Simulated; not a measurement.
# Phonon-limited resistivity of NiTe2 (P-3m1)

Wanted: the electron–phonon coupling λ, α²F(ω) and the phonon-limited resistivity of NiTe2 (P-3m1), on meshes from cheap to dear.

Main program and level: unnamed code; DFT PBEsol, scalar-relativistic, plane waves, PAW; PAW set soft_1.

Experimental background.

“Topological Type-II Dirac Fermions Approaching the Fermi Level in a Transition Metal Dichalcogenide NiTe2” (2018, arxiv:1808.07610) reports for NiTe2, by low-temperature heat capacity (single crystal grown from Te solution): Sommerfeld coefficient γ (electronic specific heat coefficient) 5.71 mJ/(mol K²).

## (1) Starting point

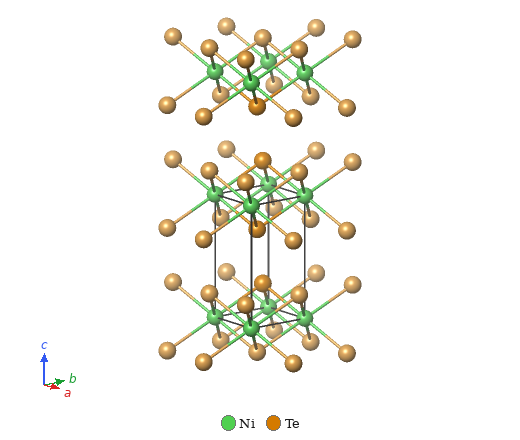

The cell as given, slightly off an axis (nickel green, tellurium orange). 1×1×2 cells are drawn. Some periodic images of atoms are drawn too.

## (2) Relaxation

The structure is brought to rest under this functional.

The input, input.yaml:

```yaml
crystal:
  lattice:
    - [3.861, 0.0, 0.0]
    - [-1.9305, 3.343724084, 0.0]
    - [0.0, 0.0, 5.297]
  atoms:
    - { symbol: Ni, position: [0.0, 0.0, 0.0] }
    - { symbol: Te, position: [0.3333333333, 0.6666666667, 0.25] }
    - { symbol: Te, position: [0.6666666667, 0.3333333333, 0.75] }
kpoints:
  mp_grid: { grid: [9, 9, 6] }
hamiltonian:
  xc: pbesol
  pseudopotentials: { kind: paw, paw: { folder: soft_1 }, xc_functional: pbe }
scf:
  occupations: { method: gaussian, width: 0.1 }
output:
  forces: true
  stress: true
  eigenvalues: true
  write_density: true
  write_potential: true
  elf: true
  volumetric_format: npy
relax:
  adjacent_minimum: "off"
  f_tol: 0.005
  max_steps: 80
  cell: { stress_tol: 0.05 }
```

Launch:

```
$ dft run input.yaml --threads 4 --pin off --max-ram 12288MiB --backend cpu --events-out ev --progress --plain --runs-dir out
```

Numbers of over 12 decimals in the logs are rounded to 6 here.

The log of the run:

```text
Engine: dft, x86_64-unknown-linux-gnu
Pseudopotentials: kind: paw
Pseudopotential: Ni, paw, valence charge 18, recommended cutoff 420 eV (normal), soft_1/Ni.paw
Pseudopotential: Te, paw, valence charge 16, recommended cutoff 420 eV (normal), soft_1/Te.paw
Functional definition: PBEsol
  exchange = pbesol_x
  correlation = pbesol_c
Crystal: 3 atoms, lattice volume = 68.385 Å³
Basis set: ecut = 420 eV, 1325 PW (Γ), exchange–correlation on 54×54×72 points (8 copies of the dense FFT grid, shifted against one another)
Bands: 30, of which v1, the nominal top of the filled ones, is band 25 counted from 1 (24 counted from 0)
Symmetry: 12 space group operations
Space group: P-3m1 (ITA 164), of the structure as read, at distance tolerance 4.1e-5 Å
k-points: 62 of 486
Non-local potential: Ni, projectors of the file, l = 0: 3, l = 1: 2, l = 2: 3, l = 3: 1
Non-local potential: Te, projectors of the file, l = 0: 2, l = 1: 2, l = 2: 2, l = 3: 1
PAW form: soft (Blöchl's): semilocal exchange-correlation on the pseudo side does not see the compensation charge
PAW frozen core: Ni, regenerated for the run's functional, and the local potential with it (the file was generated under x = pbe(κ = 0.804, μ = 0.219515), c = pbe(β = 0.066725))
PAW frozen core: Te, regenerated for the run's functional, and the local potential with it (the file was generated under x = pbe(κ = 0.804, μ = 0.219515), c = pbe(β = 0.066725))
PAW one-centre angular grid: Ni, 590 points (default); XC on 64 Gauss nodes
PAW one-centre angular grid: Te, 590 points (default); XC on 64 Gauss nodes
Initial density: superposition of atomic densities (chi_scale 0.1, normalization cell, long waves kept (reshape's long-wave potential 0.01 eV rms))
Initial wavefunctions: pseudopotential atomic-orbital guess
Functional: x = pbesol(κ = 0.804, μ = 0.123457), c = pbesol(β = 0.046)
SCF iter   1: F=—  HF=-19612.868889 eV  |F-HF|=—  |Δ(HF+E_count)|=         —  Δρ=1.90e-1  dr2=2.60e1  ethr=3.10e-3  ⟨swp⟩=7.2  Hψ=8498  notcnv=0
preconditioner: auto → Kerker (q_TF=auto, 2.590 Å⁻¹)  [metal: Δε(μ)=0.039 eV  Ē_g=9.389 eV  σ=0.100 eV  W_gap=0.21  n_scr=22 (ndim 8)  ℏωp=21.1 eV  f_vac=0.004  D(μ)=1.40/eV (n_scr^D=8)]
SCF iter   2: F=—  HF=-19612.984984 eV  |F-HF|=—  |Δ(HF+E_count)|=   1.16e-1  Δρ=3.07e-1  dr2=3.72e1  ethr=3.10e-3  ⟨swp⟩=4.0  Hψ=5019  notcnv=0  defer=44
SCF iter   3: F=—  HF=-19609.614030 eV  |F-HF|=—  |Δ(HF+E_count)|=    3.37e0  Δρ=7.56e-2  dr2=1.90e0  ethr=3.10e-3  ⟨swp⟩=3.1  Hψ=4378  notcnv=0  defer=32
SCF iter   4: F=—  HF=-19609.900346 eV  |F-HF|=—  |Δ(HF+E_count)|=   2.86e-1  Δρ=1.79e-1  dr2=1.73e1  ethr=3.10e-3  ⟨swp⟩=3.0  Hψ=4265  notcnv=0  defer=41  recentre
SCF iter   5: F=—  HF=-19609.215095 eV  |F-HF|=—  |Δ(HF+E_count)|=   6.85e-1  Δρ=8.34e-2  dr2=4.24e0  ethr=3.10e-3  ⟨swp⟩=2.1  Hψ=2920  notcnv=0  defer=34
SCF iter   6: F=—  HF=-19608.927289 eV  |F-HF|=—  |Δ(HF+E_count)|=   2.88e-1  Δρ=6.36e-3  dr2=3.11e-2  ethr=3.10e-3  ⟨swp⟩=2.1  Hψ=2272  notcnv=0  defer=34
SCF iter   7: F=—  HF=-19608.937244 eV  |F-HF|=—  |Δ(HF+E_count)|=   9.96e-3  Δρ=9.09e-3  dr2=6.22e-2  ethr=6.22e-5  ⟨swp⟩=2.0  Hψ=2864  notcnv=0  defer=34
SCF iter   8: F=—  HF=-19608.933147 eV  |F-HF|=—  |Δ(HF+E_count)|=   4.10e-3  Δρ=5.88e-4  dr2=5.52e-4  ethr=6.22e-5  ⟨swp⟩=2.0  Hψ=2117  notcnv=0  defer=34
SCF iter   9: F=—  HF=-19608.933227 eV  |F-HF|=—  |Δ(HF+E_count)|=   7.92e-5  Δρ=1.18e-3  dr2=8.81e-4  ethr=1.10e-6  ⟨swp⟩=2.0  Hψ=2387  notcnv=0  defer=34
SCF iter  10: F=—  HF=-19608.933164 eV  |F-HF|=—  |Δ(HF+E_count)|=   6.29e-5  Δρ=1.45e-4  dr2=3.00e-5  ethr=1.10e-6  ⟨swp⟩=1.9  Hψ=1956  notcnv=0  defer=34
SCF iter  11: F=—  HF=-19608.933152 eV  |F-HF|=—  |Δ(HF+E_count)|=   1.12e-5  Δρ=3.24e-5  dr2=1.24e-6  ethr=6.00e-8  ⟨swp⟩=2.0  Hψ=2335  notcnv=0  defer=34
SCF iter  12: F=-19608.933152 eV  HF=-19608.933152 eV  |F-HF|=9.44e-9  |Δ(HF+E_count)|=   4.09e-8  Δρ=9.27e-6  dr2=8.81e-8  ethr=2.00e-10  ⟨swp⟩=12.7  Hψ=15594  notcnv=0
SCF 1 converged in 12 iterations: F = -19608.933152 eV  dr2 = 8.81e-8
  greatest PAW one-centre occupation: 1.001 electrons in one spin orbital (limit 2), on the Ni atom at site 0 (counted from 0), in its partial waves of l = 1
relax step   1: F+E_penalty+E_count = -19608.93315233 eV  Δ(F+E_penalty+E_count) = +0.000e0 eV  max|allowed force component| = 2.693e-1 eV/Å  Δτ_max = 0.0000 Å  P = -3.230 GPa  Ω = 68.385 Å³  (12 SCF iters, dr2 threshold 1.00e-7 eV, accepted)
Crystal: 3 atoms, lattice volume = 62.798 Å³
Basis set: ecut = 420 eV, 1241 PW (Γ), exchange–correlation on 54×54×72 points (8 copies of the dense FFT grid, shifted against one another)
Initial density: handed on by an earlier stage of this run
Initial wavefunctions: those handed on with the density
iter 1 solved again at ethr=5.17e-4 eV; its pass at ethr=3.10e-3 eV (dr2=2.58e-1 eV) is discarded
SCF iter   1: F=—  HF=-19608.969724 eV  |F-HF|=—  |Δ(HF+E_count)|=         —  Δρ=1.83e-2  dr2=2.60e-1  ethr=5.17e-4  ⟨swp⟩=1.0  Hψ=11652  notcnv=0
preconditioner: auto → Kerker (q_TF=auto, 2.627 Å⁻¹)  [metal: Δε(μ)=0.040 eV  Ē_g=8.613 eV  σ=0.100 eV  W_gap=0.22  n_scr=22 (ndim 8)  ℏωp=22.0 eV  f_vac=0.003  D(μ)=1.47/eV (n_scr^D=8)]
SCF iter   2: F=—  HF=-19608.952478 eV  |F-HF|=—  |Δ(HF+E_count)|=   1.72e-2  Δρ=7.08e-3  dr2=6.74e-2  ethr=5.17e-4  ⟨swp⟩=2.0  Hψ=2064  notcnv=0
SCF iter   3: F=—  HF=-19608.943510 eV  |F-HF|=—  |Δ(HF+E_count)|=   8.97e-3  Δρ=3.10e-3  dr2=1.11e-2  ethr=1.35e-4  ⟨swp⟩=1.8  Hψ=1935  notcnv=0
SCF iter   4: F=—  HF=-19608.942783 eV  |F-HF|=—  |Δ(HF+E_count)|=   7.27e-4  Δρ=1.47e-3  dr2=8.79e-4  ethr=2.23e-5  ⟨swp⟩=2.0  Hψ=2127  notcnv=0
SCF iter   5: F=—  HF=-19608.942744 eV  |F-HF|=—  |Δ(HF+E_count)|=   3.88e-5  Δρ=4.67e-4  dr2=2.06e-4  ethr=1.76e-6  ⟨swp⟩=2.0  Hψ=2651  notcnv=0
SCF iter   6: F=—  HF=-19608.942724 eV  |F-HF|=—  |Δ(HF+E_count)|=   1.95e-5  Δρ=9.77e-5  dr2=1.23e-5  ethr=4.12e-7  ⟨swp⟩=1.5  Hψ=1964  notcnv=0
SCF iter   7: F=—  HF=-19608.942724 eV  |F-HF|=—  |Δ(HF+E_count)|=   4.96e-7  Δρ=8.17e-5  dr2=4.23e-6  ethr=2.47e-8  ⟨swp⟩=2.0  Hψ=2794  notcnv=0
SCF iter   8: F=-19608.942724 eV  HF=-19608.942724 eV  |F-HF|=1.88e-8  |Δ(HF+E_count)|=   4.22e-7  Δρ=8.58e-6  dr2=7.68e-8  ethr=6.00e-10  ⟨swp⟩=10.3  Hψ=16491  notcnv=0
SCF 2 converged in 8 iterations: F = -19608.942724 eV  dr2 = 7.68e-8
relax step   2: F+E_penalty+E_count = -19608.94272351 eV  Δ(F+E_penalty+E_count) = -9.571e-3 eV  max|allowed force component| = 3.805e-2 eV/Å  Δτ_max = 0.0387 Å  P = +3.022 GPa  Ω = 62.798 Å³  energy of the carried Pulay correction = +1.695e-3 eV  (8 SCF iters, dr2 threshold 3.00e-7 eV, accepted)
Crystal: 3 atoms, lattice volume = 66.010 Å³
Basis set: ecut = 420 eV, 1277 PW (Γ), exchange–correlation on 54×54×72 points (8 copies of the dense FFT grid, shifted against one another)
iter 1 solved again at ethr=2.35e-4 eV; its pass at ethr=3.10e-3 eV (dr2=1.17e-1 eV) is discarded
SCF iter   1: F=—  HF=-19608.973723 eV  |F-HF|=—  |Δ(HF+E_count)|=         —  Δρ=1.27e-2  dr2=1.22e-1  ethr=2.35e-4  ⟨swp⟩=1.0  Hψ=10209  notcnv=0
preconditioner: auto → LDOS  [metal: Δε(μ)=0.030 eV  Ē_g=8.321 eV  σ=0.100 eV  W_gap=0.17  n_scr=22 (ndim 8)  ℏωp=21.4 eV  f_vac=0.011  D(μ)=1.70/eV (n_scr^D=8)  β→1.0]
SCF iter   2: F=—  HF=-19608.963228 eV  |F-HF|=—  |Δ(HF+E_count)|=   1.05e-2  Δρ=3.54e-3  dr2=6.34e-3  ethr=2.35e-4  ⟨swp⟩=2.1  Hψ=2312  notcnv=0
SCF iter   3: F=—  HF=-19608.962678 eV  |F-HF|=—  |Δ(HF+E_count)|=   5.50e-4  Δρ=1.21e-3  dr2=1.37e-3  ethr=1.27e-5  ⟨swp⟩=2.0  Hψ=3193  notcnv=0
SCF iter   4: F=—  HF=-19608.962352 eV  |F-HF|=—  |Δ(HF+E_count)|=   3.25e-4  Δρ=1.76e-4  dr2=1.01e-5  ethr=2.74e-6  ⟨swp⟩=2.0  Hψ=3128  notcnv=0
SCF iter   5: F=—  HF=-19608.962341 eV  |F-HF|=—  |Δ(HF+E_count)|=   1.15e-5  Δρ=2.59e-4  dr2=2.87e-5  ethr=2.02e-8  ⟨swp⟩=2.0  Hψ=3430  notcnv=0
SCF iter   6: F=—  HF=-19608.962338 eV  |F-HF|=—  |Δ(HF+E_count)|=   2.84e-6  Δρ=4.47e-5  dr2=7.32e-7  ethr=2.02e-8  ⟨swp⟩=2.2  Hψ=3371  notcnv=0
SCF iter   7: F=-19608.962338 eV  HF=-19608.962338 eV  |F-HF|=8.55e-8  |Δ(HF+E_count)|=   9.78e-8  Δρ=1.40e-5  dr2=1.00e-7  ethr=6.00e-10  ⟨swp⟩=10.4  Hψ=14505  notcnv=0
SCF 3 converged in 7 iterations: F = -19608.962338 eV  dr2 = 1.00e-7
relax step   3: F+E_penalty+E_count = -19608.96233763 eV  Δ(F+E_penalty+E_count) = -1.961e-2 eV  max|allowed force component| = 1.411e-1 eV/Å  Δτ_max = 0.0533 Å  P = -0.061 GPa  Ω = 66.010 Å³  energy of the carried Pulay correction = +7.033e-4 eV  (7 SCF iters, dr2 threshold 3.00e-7 eV, accepted)
[...]
relax step   4: F+E_penalty+E_count = -19608.96546089 eV  Δ(F+E_penalty+E_count) = -3.123e-3 eV  max|allowed force component| = 3.551e-2 eV/Å  Δτ_max = 0.0175 Å  P = +0.015 GPa  Ω = 65.511 Å³  energy of the carried Pulay correction = +8.542e-4 eV  (6 SCF iters, dr2 threshold 3.00e-7 eV, accepted)
[...]
relax step   5: F+E_penalty+E_count = -19608.96564979 eV  Δ(F+E_penalty+E_count) = -1.889e-4 eV  max|allowed force component| = 2.794e-3 eV/Å  Δτ_max = 0.0050 Å  P = -0.029 GPa  Ω = 65.427 Å³  energy of the carried Pulay correction = +8.797e-4 eV  (6 SCF iters, dr2 threshold 7.88e-8 eV, accepted)
Initial wavefunctions: pseudopotential atomic-orbital guess (no wavefunctions were taken with the density)
iter 1 solved again at ethr=2.53e-7 eV; its pass at ethr=3.10e-3 eV (dr2=1.27e-4 eV) is discarded
SCF iter   1: F=—  HF=-19608.964775 eV  |F-HF|=—  |Δ(HF+E_count)|=         —  Δρ=6.40e-5  dr2=6.32e-7  ethr=2.53e-7  ⟨swp⟩=3.1  Hψ=13231  notcnv=0
preconditioner: auto → Kerker (q_TF=auto, 2.609 Å⁻¹)  [metal: Δε(μ)=0.006 eV  Ē_g=8.373 eV  σ=0.100 eV  W_gap=0.03  n_scr=22 (ndim 8)  ℏωp=21.5 eV  f_vac=0.008  D(μ)=1.76/eV (n_scr^D=8)]
SCF iter   2: F=—  HF=-19608.964765 eV  |F-HF|=—  |Δ(HF+E_count)|=   9.74e-6  Δρ=4.87e-5  dr2=7.12e-7  ethr=1.26e-9  ⟨swp⟩=2.0  Hψ=3409  notcnv=0
SCF iter   3: F=—  HF=-19608.964765 eV  |F-HF|=—  |Δ(HF+E_count)|=   1.43e-8  Δρ=7.73e-6  dr2=1.01e-8  ethr=1.26e-9  ⟨swp⟩=1.0  Hψ=1862  notcnv=0
SCF iter   4: F=—  HF=-19608.964765 eV  |F-HF|=—  |Δ(HF+E_count)|=   3.36e-9  Δρ=2.52e-6  dr2=3.00e-9  ethr=2.02e-11  ⟨swp⟩=2.3  Hψ=3411  notcnv=0
SCF iter   5: F=—  HF=-19608.964765 eV  |F-HF|=—  |Δ(HF+E_count)|=   2.18e-9  Δρ=1.29e-6  dr2=1.35e-9  ethr=6.01e-12  ⟨swp⟩=2.0  Hψ=3404  notcnv=0
SCF iter   6: F=—  HF=-19608.964765 eV  |F-HF|=—  |Δ(HF+E_count)|=  1.09e-11  Δρ=2.94e-7  dr2=1.47e-10  ethr=2.70e-12  ⟨swp⟩=1.1  Hψ=1864  notcnv=0
SCF iter   7: F=-19608.964765 eV  HF=-19608.964765 eV  |F-HF|=7.28e-12  |Δ(HF+E_count)|=  7.28e-12  Δρ=1.43e-7  dr2=2.34e-11  ethr=1.00e-12  ⟨swp⟩=7.0  Hψ=9539  notcnv=0
SCF 6 converged in 7 iterations: F = -19608.964765 eV  dr2 = 2.34e-11
relax step   6: F+E_penalty+E_count = -19608.96476540 eV  Δ(F+E_penalty+E_count) = +8.844e-4 eV  max|allowed force component| = 2.638e-3 eV/Å  Δτ_max = 0.0000 Å  P = -0.027 GPa  Ω = 65.427 Å³  stress off target by 4.34e-2 GPa  SCF on the basis re-selected at this cell (its energy is not comparable with the rows above)  (7 SCF iters)
basis re-selected at this cell: Δ(F+E_penalty+E_count) = +8.844e-4 eV, ΔP = +0.002 GPa vs the last step (what re-selecting the basis moved, of the pressure what is left beyond the Pulay correction that the steps carried, after the strain that the cell walked since its last selection, with what the two solves' SCF thresholds leave and, on support functions, any second-order correction that the steps lacked; it is no m [...]
SCF converged after 7 iterations
Free energy (F): -19608.964765 eV
Harris-Foulkes:  -19608.964765 eV  (|F-HF|=7.28e-12)
Internal energy: -19608.955967 eV  (E = F + TS)
E sigma→0 (E₀):  -19608.960366 eV
Entropy (-TS):   -0.008798 eV (-2.933 meV/atom)
Fermi energy:    12.918155 eV
--- Per-component energies (eV) ---
  E_band       = -789.405594
  E_kinetic    = 688.941752
  E_local      = -6879.518325  (includes V_loc(G=0)·N_el)
  E_nonlocal   = 20.422064
  E_hartree    = 3560.601333
  E_xc         = -357.211279
  E_vxc        = -351.809531  (∫ρ·V_xc dr)
  E_paw        = -10808.830385  (= ΣΔE_a)
  E_vpaw       = -1388.645322  (= ΣTr[D̂ρ^β])
  E_aug_tail   = 0.001087  (compensation charges beyond the density's cutoff)
  E_ewald      = -5834.309125
  E_core_change = 0.946912  (= ΣΔE_core)
  E_smearing   = -0.008798  (= −TS)
  E_closure    = 0.000000  (closes the sum)
  Σ components = -19608.964765   (vs F -19608.964765, Δ=0.00e0)
--- Forces (eV/Å), atoms counted from 1 ---
  atom   1  Ni     0.00000000     0.00000000     0.00000000
  atom   2  Te    -0.00000000    -0.00000000    -0.00263769
  atom   3  Te     0.00000000     0.00000000     0.00263769
  max |Σ_I F_I| component: 2.31e-18 eV/Å
--- Stress (GPa, compression-positive) ---
       -0.018655      -0.000000      -0.000000
       -0.000000      -0.018655       0.000000
       -0.000000       0.000000      -0.043425
  P = ⅓ Tr σ = -0.0269 GPa (-0.269 kbar)
--- Band table (eV; the first three rows and the last of 62) ---
  k-point 0: bands = [... 21 lower, 11.1726, 13.1431, 13.1431, 13.7565, 13.7565, 15.4405, 16.2259, 18.3853, ... 1 higher]
  k-point 1: bands = [... 21 lower, 11.1772, 12.9212, 12.9212, 14.0252, 14.0252, 14.7158, 16.4164, 18.6335, ... 1 higher]
  k-point 2: bands = [... 21 lower, 11.1811, 12.6392, 12.6392, 13.2454, 14.4176, 14.4176, 16.9678, 18.3948, ... 1 higher]
  k-point 61: bands = [... 21 lower, 10.3077, 10.8097, 11.0887, 11.0887, 15.2473, 15.2473, 19.9861, 19.9861, ... 1 higher]
--- Relaxed structure (5 steps of the walk, 5 accepted, 1 SCFs on fresh bases) ---
  F+E_penalty+E_count = -19608.96476540 eV   max|allowed force component| = 2.638e-3 eV/Å   (the final SCF, on the basis selected at the relaxed cell)
  cell:  # Å, volume = 65.4272 Å³
    - [3.836792, 0, -1.8516522185895627e-17]
    - [-1.918396, 3.322760, 9.258261092947814e-18]
    - [-2.5403268070153066e-17, 0, 5.132054]
  atoms:
    - { symbol: Ni, position: [0, 0, 4.366555851681599e-19] }
    - { symbol: Te, position: [0.333333, 0.666667, 0.251513] }
    - { symbol: Te, position: [0.666667, 0.333333, 0.748487] }
```

Wall time 11 s (4 threads of Intel Xeon Platinum 8488C (Sapphire Rapids), shared host); peak memory 0.51 GiB.

This run has no spin polarisation, although Ni can carry a moment.

Relaxation path:

```
step  energy less that of the first step (eV)  largest force component (eV/Å)  pressure (GPa)  volume (Å³)
   1                                   0.0000                          0.2693           -3.23        68.38
   2                                  -0.0096                          0.0381            3.02        62.80
   3                                  -0.0292                          0.1411           -0.06        66.01
   4                                  -0.0323                          0.0355            0.02        65.51
   5                                  -0.0325                          0.0028           -0.03        65.43
  6*                                  -0.0316                          0.0026           -0.03        65.43
```

Relaxation steps marked * repeat the geometry before them on a plane-wave basis chosen anew for their cell, so energy and pressure can jump there.

The run keeps the 12 symmetry operations that it works with, so distortions that break them were not tested.

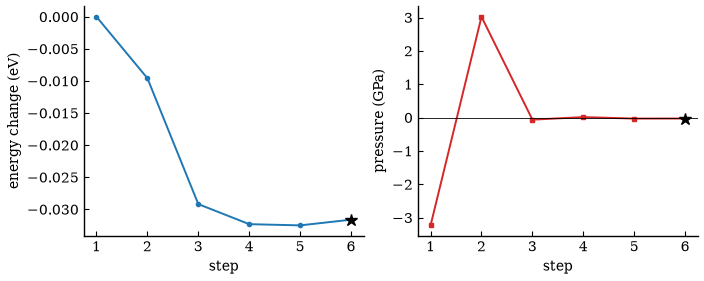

Energy and pressure along the relaxation. Stars mark steps on a basis chosen anew.

```csv
"conventional cell, symmetrised",before,after,change
a (Å),3.861,3.837,-0.6 %
b (Å),3.861,3.837,-0.6 %
c (Å),5.297,5.132,-3.1 %
volume (Å³/atom),22.79,21.81,-4.3 %
```

The relaxed structure:

```xyz
3
Lattice="3.8368 0.0000 0.0000 -1.9184 3.3228 0.0000 0.0000 0.0000 5.1321" Properties=species:S:1:pos:R:3 pbc="T T T"
Ni    0.0000    0.0000    0.0000
Te    0.0000    2.2152    1.2908
Te    1.9184    1.1076    3.8413
```

Numbers from this step:

| Quantity | Value |
| --- | --- |
| pressure | -0.02691 GPa |
| volume per atom | 21.81 Å³/atom |
| metallic on mesh | yes |
| gap on the k-mesh | 0 eV |

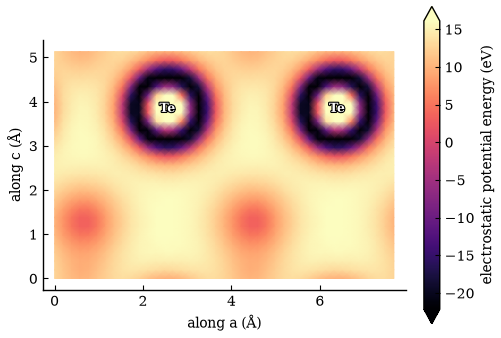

Electrostatic potential energy in the ac plane at fractional y = 0.333, with atoms of Te within 0.2 Å of it. With pseudopotentials it is smooth inside the atoms' cores, unlike the true potential.

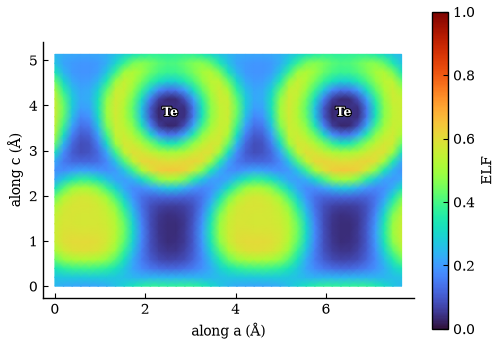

ELF in the ac plane at fractional y = 0.333, with atoms of Te within 0.2 Å of it. It is the smooth field of the valence electrons, not physical close to the nuclei.

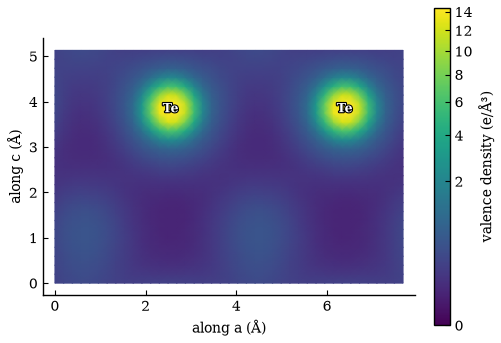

Valence density in the ac plane at fractional y = 0.333, with atoms of Te within 0.2 Å of it. It is the smooth field of the valence electrons, not physical close to the nuclei. The colour scale is stretched toward low values.

The largest force is now 0.0026 eV/Å and the largest stress component 0.043 GPa.

(Continued in part 2 of 5.)

[Logs are printed without paths, hosts, clocks, repeated set-up lines and the standing remarks that a program may print on its own settings, such as how far it seeks lower states.]

[Hosts, paths, dates, database ids (printed as entryN), source tags and the programs' standing remarks are cut or masked in the printed files.]
